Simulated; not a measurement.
## Moving the knobs of a GW run on Te2Mo (layers cut from the bulk crystal)

A base run on Te2Mo (layers cut from the bulk crystal), then changed inputs.

Program: an electronic-structure code. Level of theory: G0W0 on PBEsol, plane waves, PAW; PAW set soft_1. Results are calculated unless marked as measured.

## (1) Starting point

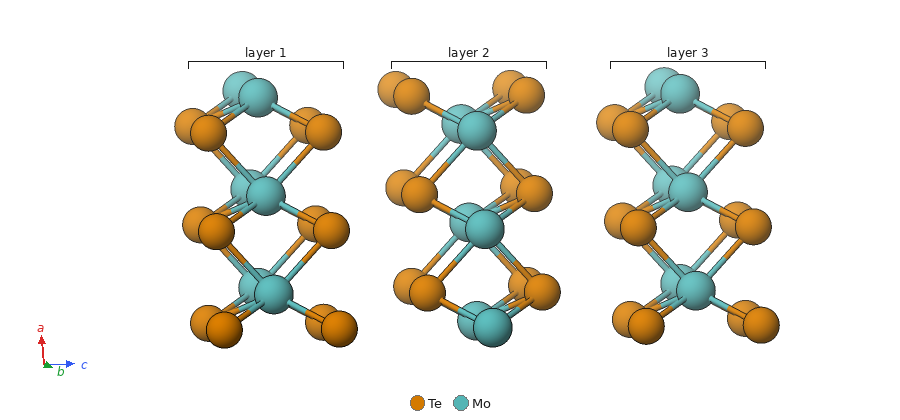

Start, viewed from the side, with the c axis across the page; tellurium orange, molybdenum teal. 3×2×1 cells are drawn.

The cell holds 9 atoms: 6 Te and 3 Mo. Its edges and angles: a = 3.438 Å, b = 3.438 Å, c = 57.100 Å, α = 90.0°, β = 90.0°, γ = 120.0°. It derives from Te2Mo. Regions: layer 1, 3 atoms (2 Te and 1 Mo); layer 2, 3 atoms (2 Te and 1 Mo); layer 3, 3 atoms (2 Te and 1 Mo). Vacuum lies along c.

The structure was relaxed with PBEsol-D3(BJ). The runs that relaxed it are not among those shown. Spin-orbit coupling is left out unless a step names it. The Coulomb interaction is cut off across the vacuum.

## (2) The base run: 6×6×1 mesh, 777 empty bands, screening to 70 eV, PAW set soft_1 files

Now the one-shot GW correction: screening in the RPA, then the self-energy of the levels asked for. This step takes PAW set soft_1 files.

The input, input.yaml:

```yaml
crystal:
  lattice:
    - [3.4375629515, 0.0, 0.0]
    - [-1.7187814758, 2.9770168431, 0.0]
    - [0.0, 0.0, 57.1]
  atoms:
    - { symbol: Te, position: [0.3333333333, 0.6666666667, 0.3514616188] }
    - { symbol: Mo, position: [0.6666666667, 0.3333333333, 0.3832417998] }
    - { symbol: Te, position: [0.3333333333, 0.6666666667, 0.415090619] }
    - { symbol: Te, position: [0.6666666667, 0.3333333333, 0.4682266718] }
    - { symbol: Mo, position: [0.3333333333, 0.6666666667, 0.5] }
    - { symbol: Te, position: [0.6666666667, 0.3333333333, 0.5317733282] }
    - { symbol: Te, position: [0.3333333333, 0.6666666667, 0.584909381] }
    - { symbol: Mo, position: [0.6666666667, 0.3333333333, 0.6167582002] }
    - { symbol: Te, position: [0.3333333333, 0.6666666667, 0.6485383812] }
  periodic: [true, true, false]
kpoints:
  mp_grid: { grid: [6, 6, 1] }
hamiltonian:
  xc: pbesol
  pseudopotentials: { kind: paw, paw: { folder: soft_1 }, xc_functional: pbe }
scf:
  occupations: { method: fixed }
  convergence: { dr2_threshold: 1.0e-10 }
gw:
  n_empty_bands: 777
  ecut_chi: 70.0
  qp_bands: [v3, c3]
  qp_kpoints: band_edges
  screening: { model: contour_deformation }
```

Launch:

```sh
dft run input.yaml --threads 2 --pin off --max-ram 73728MiB --backend cuda --events-out ev --progress --plain --runs-dir out --devices 1 --max-vram 13GiB
```

Numbers of over 12 decimals in the logs are rounded to 6 here.

Log:

```text
GPUs: using 1 of 1 available (devices: 1).
Engine: dft, x86_64-unknown-linux-gnu
Pseudopotentials: kind: paw
Pseudopotential: Te, paw, valence charge 16, recommended cutoff 420 eV (normal), soft_1/Te.paw
Pseudopotential: Mo, paw, valence charge 14, recommended cutoff 420 eV (normal), soft_1/Mo.paw
Functional definition: PBEsol
  exchange = pbesol_x
  correlation = pbesol_c
device memory: the entry about to start is reckoned to put 4.0 GiB on a device that reports 57.5 GiB free (of which the cap on the GPU budget leaves the run 13.0 GiB)
GPU FFT provider: cuFFT
GPU libraries: cuBLAS 13.8.2, cuFFT 12.4.0, cuSOLVER 12.3.4
Crystal: 9 atoms, lattice volume = 584.343 Å³
Basis set: ecut = 420 eV, 11351 PW (Γ)
Bands: 83, of which v1, the nominal top of the filled ones, is band 69 counted from 1 (68 counted from 0)
Symmetry: 12 space group operations
Space group: P-6m2 (ITA 187), of the structure as read, at distance tolerance 8.4e-5 Å
k-points: 7 of 36 (time reversal used)
Non-local potential: Te, projectors of the file, l = 0: 2, l = 1: 2, l = 2: 2, l = 3: 1
Non-local potential: Mo, projectors of the file, l = 0: 3, l = 1: 2, l = 2: 2, l = 3: 1
PAW form: soft (Blöchl's): semilocal exchange-correlation on the pseudo side does not see the compensation charge
PAW frozen core: Te, regenerated for the run's functional, and the local potential with it (the file was generated under x = pbe(κ = 0.804, μ = 0.219515), c = pbe(β = 0.066725))
PAW frozen core: Mo, regenerated for the run's functional, and the local potential with it (the file was generated under x = pbe(κ = 0.804, μ = 0.219515), c = pbe(β = 0.066725))
PAW one-centre angular grid: Te, 590 points (default); XC on 64 Gauss nodes
PAW one-centre angular grid: Mo, 590 points (default); XC on 64 Gauss nodes
Initial density: superposition of atomic densities (neutral atoms: chi_scale 0, normalization atom)
Initial wavefunctions: pseudopotential atomic-orbital guess
GPU buffer pool allocated for 221184 grid points (all kernels)
GPU transforms: local potential and band sums: pruned to the plane-wave sphere, on 24×24×384
Functional: x = pbesol(κ = 0.804, μ = 0.123457), c = pbesol(β = 0.046)
SCF iter   1: F=—  HF=-56106.545505 eV  |F-HF|=—  |Δ(HF+E_count)|=         —  Δρ=2.99e-2  dr2=6.87e0  ethr=3.10e-3  ⟨swp⟩=6.9  Hψ=2519  notcnv=0  defer=75
preconditioner: auto → Resta (q_TF=auto, 2.145 Å⁻¹)  ε∞=3.1  [insulator: Δε(μ)=0.678 eV  Ē_g=7.854 eV  n_scr=80 (ndim 8)  ℏωp=11.3 eV  f_vac=0.634  ε∞_Penn≈3.1  vacuum switching on, ρ_ref=4.5e-3 e/Å³]
SCF iter   2: F=—  HF=-56104.989750 eV  |F-HF|=—  |Δ(HF+E_count)|=    1.56e0  Δρ=1.29e-2  dr2=3.78e0  ethr=3.10e-3  ⟨swp⟩=3.7  Hψ=1168  notcnv=0  defer=76
[...]
NSCF: frozen V_eff on 7 k-points
G₀W₀ screening: q 1/7
[... further progress lines ...]
SCF converged after 16 iterations
Free energy (F): -56104.481677 eV
Harris-Foulkes:  -56104.481677 eV  (|F-HF|=4.66e-10)
Internal energy: -56104.481677 eV  (E = F + TS)
E sigma→0 (E₀):  -56104.481677 eV
Fermi energy:    -4.579342 eV
--- Per-component energies (eV) ---
  E_band       = -4089.239138
  E_kinetic    = 2316.151855
  E_local      = -1314108.572528  (includes V_loc(G=0)·N_el)
  E_nonlocal   = 868.537481
  E_hartree    = 655490.090184
  E_xc         = -1260.130153
  E_vxc        = -1276.325739  (∫ρ·V_xc dr)
  E_paw        = -37030.565023  (= ΣΔE_a)
  E_vpaw       = -2869.211616  (= ΣTr[D̂ρ^β])
  E_aug_tail   = 0.000664  (compensation charges beyond the density's cutoff)
  E_ewald      = 637617.129075
  E_core_change = 2.876767  (= ΣΔE_core)
  E_smearing   = -0.000000  (= −TS)
  E_closure    = 0.000000  (closes the sum)
  Σ components = -56104.481677   (vs F -56104.481677, Δ=0.00e0)
--- Band table (eV; the first three rows and the last of 7) ---
  k-point 0: bands = [... 65 lower, -5.6278, -5.6278, -4.5823, -4.5793, -1.6241 (-1.6241°), -1.6241 (-1.6241°), -1.5588 (-1.5588°), -1.5588 (-1.5588°), ... 10 higher]
  k-point 1: bands = [... 65 lower, -5.6721, -5.6692, -5.1182, -4.9524, -2.7731, -2.6978, -2.5613, -2.4577, ... 10 higher]
  k-point 2: bands = [... 65 lower, -5.8660, -5.4888, -5.3651, -5.2858, -3.5174, -3.3227, -3.1210, -3.0433, ... 10 higher]
  k-point 6: bands = [... 65 lower, -6.6083, -5.0924, -4.9462, -4.7785, -3.6850, -3.5520, -3.5512, -3.5387, ... 10 higher]
  ° read free of the cell's end (the report's vacuum.weakly_bound_levels)
--- G₀W₀: contour deformation, 7 samples at zero and on the imaginary axis and 1 off it, 36 q-points, 777 empty bands' worth ---
  eigenvalues of the whole cell's RPA ε∞ on this k-mesh (on a slab, of 1 + 4πα/V) = 1.3255, 7.9407, 7.9407; static W/v taken at q = 0 is 0.222232
  gw.qp_kpoints: band_edges: 7 of 7 stored k-points solved, in 1 pass; an edge of the gap read off the rows below is read off those points alone
    ik  band        ε_KS         Σx   Σc(E_QP)       V_xc       Z   E_QP_lin       E_QP  E_QP is
     0    67     -5.6278   -19.9610     1.0033   -19.2633  0.7224    -5.3243    -5.3222  root
     0    68     -4.5823   -17.3752     0.6485   -16.8184  0.7484    -4.4907    -4.4905  root
     0    69     -4.5793   -18.4839     0.3883   -18.3326  0.7335    -4.3432    -4.3424  root
     0    70     -1.6241   -12.6974    -3.8761   -17.0357  0.7278    -1.1548    -1.1620  root
     0    71     -1.6241   -12.6974    -3.8761   -17.0357  0.7278    -1.1548    -1.1620  root
     0    72     -1.5588   -12.6912    -3.9213   -17.0643  0.7209    -1.1002    -1.1070  root
     1    67     -5.6692   -17.5284     1.1719   -16.4125  0.7203    -5.6134    -5.6132  root
     1    68     -5.1182   -18.1278     0.7660   -17.5320  0.7329    -4.9485    -4.9480  root
[...]
6    69     -4.7785   -18.2486     0.2922   -18.2692  0.7164    -4.4674    -4.4658  root
     6    70     -3.6850   -12.9287    -3.4013   -16.7920  0.7424    -3.2178    -3.2230  root
     6    71     -3.5520   -15.3769    -3.8729   -19.8795  0.7137    -2.9092    -2.9223  root
     6    72     -3.5512   -15.3266    -3.8951   -19.8590  0.7070    -2.8993    -2.9140  root
```

Wall time 47 s (1 × NVIDIA H100 80GB HBM3 (shared by 6 runs) with 2 threads of AMD EPYC 7R13 (Zen 3), shared host); peak memory 3.2 GiB; 63 s of CPU time.

In the SCF lines HF is the Harris–Foulkes energy and dr2 the Hartree energy of the density residual, in eV; the loop may stop once dr2 is under the threshold and the program's other checks hold. Hψ counts applications of the Hamiltonian.

Numbers from this step:

| Item | Value |
| --- | --- |
| bands summed | 846 |
| plane waves in the screening matrix | 803 |
| q-points in the mesh | 36 |
| G0W0 gap on the mesh | 0.8970 eV |
| k of the valence top | 0, 0, 0 |
| k of the conduction bottom | 0.1667, 0.1667, 0 |
| starting gap on the mesh | 0.6738 eV |
| Z at the valence top | 0.7335 |
| Z at the conduction bottom | 0.7357 |
| least direct G0W0 gap on the computed points | 1.243 eV |

The gap on the mesh goes from 0.67 eV to 0.90 eV, a correction of +0.22 eV. Between the two edge states, bare exchange in place of the xc potential would open the gap by 3.87 eV, and correlation takes back 3.64 eV.

## (3) Variant: plasmon pole at a typed frequency

Changes to input.yaml since step 2:

```diff
@@ -23,8 +23,8 @@
   occupations: { method: fixed }
-  convergence: { dr2_threshold: 1.0e-10 }
 gw:
-  n_empty_bands: 777
-  ecut_chi: 70.0
+  n_empty_bands: 1326
+  ecut_chi: 100
   qp_bands: [v3, c3]
   qp_kpoints: band_edges
-  screening: { model: contour_deformation }
+  screening: { model: godby_needs }
+  plasmon_pole_fit_frequency: 25
```

Log:

```text
GPUs: using 1 of 1 available (devices: 1).
[...]
GPU FFT provider: cuFFT
GPU libraries: cuBLAS 13.8.2, cuFFT 12.4.0, cuSOLVER 12.3.4
Crystal: 9 atoms, lattice volume = 584.343 Å³
Basis set: ecut = 420 eV, 11351 PW (Γ)
Bands: 83, of which v1, the nominal top of the filled ones, is band 69 counted from 1 (68 counted from 0)
[... 1 set-up line as in the run before ...]
[...]
k-points: 7 of 36 (time reversal used)
[...]
GPU buffer pool allocated for 221184 grid points (all kernels)
[...]
SCF iter   1: F=—  HF=-56106.545505 eV  |F-HF|=—  |Δ(HF+E_count)|=         —  Δρ=2.99e-2  dr2=6.87e0  ethr=3.10e-3  ⟨swp⟩=6.9  Hψ=2519  notcnv=0  defer=75
[...]
SCF iter  13: F=-56104.481677 eV  HF=-56104.481677 eV  |F-HF|=1.32e-8  |Δ(HF+E_count)|=   2.09e-8  Δρ=1.30e-6  dr2=2.31e-8  ethr=7.25e-11  ⟨swp⟩=24.4  Hψ=3678  notcnv=0
SCF 1 converged in 13 iterations: F = -56104.481677 eV  dr2 = 2.31e-8
[...]
NSCF: frozen V_eff on 7 k-points
[...]
G₀W₀ screening: q 1/7
[... further progress lines ...]
SCF converged after 13 iterations
Free energy (F): -56104.481677 eV
[...]
Internal energy: -56104.481677 eV  (E = F + TS)
E sigma→0 (E₀):  -56104.481677 eV
Fermi energy:    -4.579475 eV
[...]
--- Band table (eV; the first three rows and the last of 7) ---
  k-point 0: bands = [... 65 lower, -5.6279, -5.6279, -4.5825, -4.5795, -1.6242 (-1.6242°), -1.6242 (-1.6242°), -1.5590 (-1.5590°), -1.5590 (-1.5590°), ... 10 higher]
  k-point 1: bands = [... 65 lower, -5.6722, -5.6693, -5.1184, -4.9525, -2.7733, -2.6979, -2.5614, -2.4578, ... 10 higher]
  k-point 2: bands = [... 65 lower, -5.8662, -5.4890, -5.3652, -5.2859, -3.5175, -3.3228, -3.1212, -3.0434, ... 10 higher]
  k-point 6: bands = [... 65 lower, -6.6085, -5.0925, -4.9464, -4.7787, -3.6852, -3.5521, -3.5514, -3.5389, ... 10 higher]
  ° read free of the cell's end (the report's vacuum.weakly_bound_levels)
--- G₀W₀: ω_p = 25.0000 eV, 36 q-points, 1326 empty bands' worth ---
[...]
GN-PPA: 32620204/63394689 pairs with Re ω̃² < 0 across q-mesh
  bands read: the sum over 1395 bands ends inside a degenerate multiplet in 1 slot, whose members it reads at an even weight; the widest, k=0: bands 1395 to 1396 (counted from 1) at 1/2 each
[...]
0    67     -5.6279   -19.9610     0.8504   -19.2633  0.7685    -5.4753    -5.4752  root
     0    68     -4.5825   -17.3752     0.4929   -16.8184  0.7858    -4.6464    -4.6464  root
     0    69     -4.5795   -18.4839     0.2431   -18.3326  0.7769    -4.4878    -4.4877  root
     0    70     -1.6242   -12.6974    -3.9590   -17.0357  0.7875    -1.2441    -1.2449  root
     0    71     -1.6242   -12.6974    -3.9590   -17.0357  0.7875    -1.2441    -1.2449  root
     0    72     -1.5590   -12.6912    -3.9924   -17.0643  0.7833    -1.1770    -1.1783  root
     1    67     -5.6693   -17.5284     1.0184   -16.4126  0.7707    -5.7668    -5.7668  root
     1    68     -5.1184   -18.1278     0.6137   -17.5320  0.7785    -5.1004    -5.1004  root
[...]
6    69     -4.7787   -18.2486     0.1589   -18.2692  0.7667    -4.5992    -4.5991  root
     6    70     -3.6852   -12.9286    -3.5017   -16.7920  0.7824    -3.3228    -3.3235  root
     6    71     -3.5521   -15.3769    -3.9250   -19.8795  0.7684    -2.9728    -2.9745  root
     6    72     -3.5514   -15.3266    -3.9368   -19.8590  0.7598    -2.9535    -2.9558  root
```

It took 3.8 min on 1 × NVIDIA H100 80GB HBM3 (shared by 6 runs) with 2 threads; peak memory 12 GiB; 6.1 min of CPU time.

The G0W0 gap on the mesh is 0.950 eV.

Against the base:

```
                   setting                 base       variant
               empty bands                  777          1326
     screening cutoff (eV)                 70.0           100
           frequency model  contour deformation  plasmon pole
plasmon pole fit frequency                    -            25
```

```
                                    quantity  variant   base
                    starting gap on the mesh    0.674  0.674
                        G0W0 gap on the mesh    0.950  0.897
least direct G0W0 gap on the computed points    1.276  1.243
                        Z at the valence top    0.777  0.734
                  Z at the conduction bottom    0.780  0.736
```

## (4) What came out

| Item | Value |
| --- | --- |
| base | 0.90 eV, 47 s |
| plasmon pole at a typed frequency | 0.95 eV, 3.8 min |

Plasmon pole at a typed frequency: the gap moves by +0.05 eV and the time by a factor of 4.9. The variant differs from the base in empty bands, screening cutoff, frequency model and plasmon pole fit frequency together, so the change can't be laid to one of them. All runs here use a coarse mesh and modest cutoffs; they test settings and are not final values. The mesh in the plane is coarse for a sheet; gap and any exciton binding can still move on denser ones. The many-body steps are scalar-relativistic: spin-orbit coupling is not in them.

[Paths, hosts, dates, memory and timing lines, banners, echoed tables and standing remarks are left out of the program output.]

[Logs are printed without paths, hosts, clocks, repeated set-up lines and the standing remarks that a program may print on its own settings, such as how far it seeks lower states.]

[Runs of the session that timed out or met a known fault of the program may be left out.]

[Cells called generated may have been cut or substituted from an entry of the Crystallography Open Database or the Materials Project.]

[Hosts, paths, dates, database ids (printed as entryN), source tags and the programs' standing remarks are cut or masked in the printed files.]
